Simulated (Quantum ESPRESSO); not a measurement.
# Neighbours in Al₂FeO₄, shell by shell

Hercynite (Al₂FeO₄), cubic, space group Fd3̄m (No. 227), a = 8.135 Å. The picture shows the structure after relaxing cell and atoms with PBEsol in Quantum ESPRESSO.

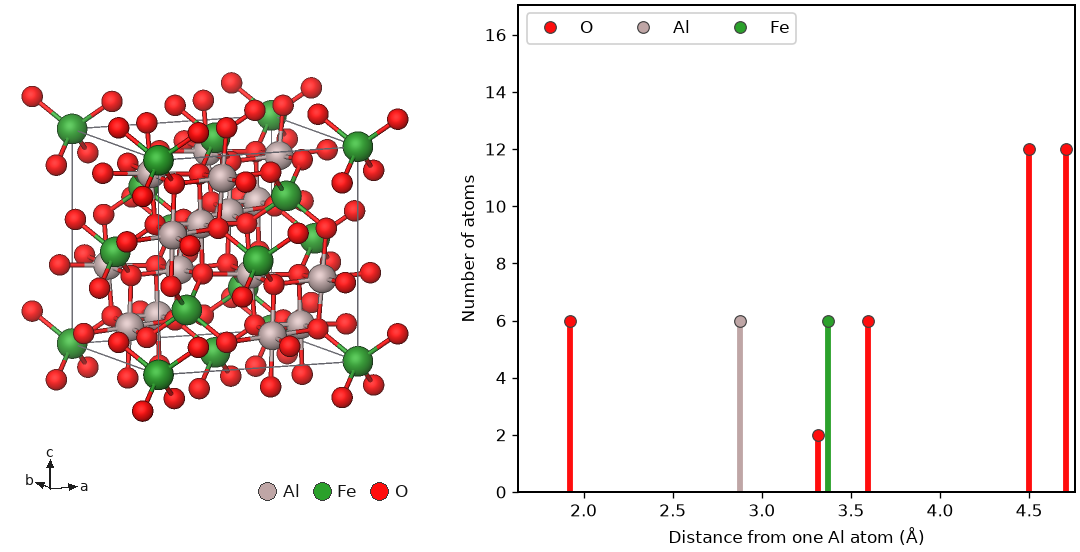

Counting outward from one Al, the atoms come in shells: 6 O at 1.92 Å, 6 Al at 2.88 Å, 2 O at 3.32 Å and 6 Fe at 3.37 Å. A pair distribution function has its peaks at these distances, each broadened by the atoms' motion. The nearest other Al atoms lie 2.88 Å away, 1.50 times as far as the first shell.

| distance (Å) | element | atoms |
| --- | --- | --- |
| 1.923 | O | 6 |
| 2.876 | Al | 6 |
| 3.317 | O | 2 |
| 3.372 | Fe | 6 |
| 3.596 | O | 6 |
| 4.499 | O | 12 |
| 4.708 | O | 12 |

Cost of the run (Quantum ESPRESSO's pw.x, cell relaxation, PBEsol, spin-polarised, Al2FeO4, 14 atoms, k-mesh 4×4×4, cutoff 612.3 eV): 4 min of wall time on 4 MPI ranks of Arm Neoverse V1, shared host.

[This study's Quantum ESPRESSO runs used version 7.5.]
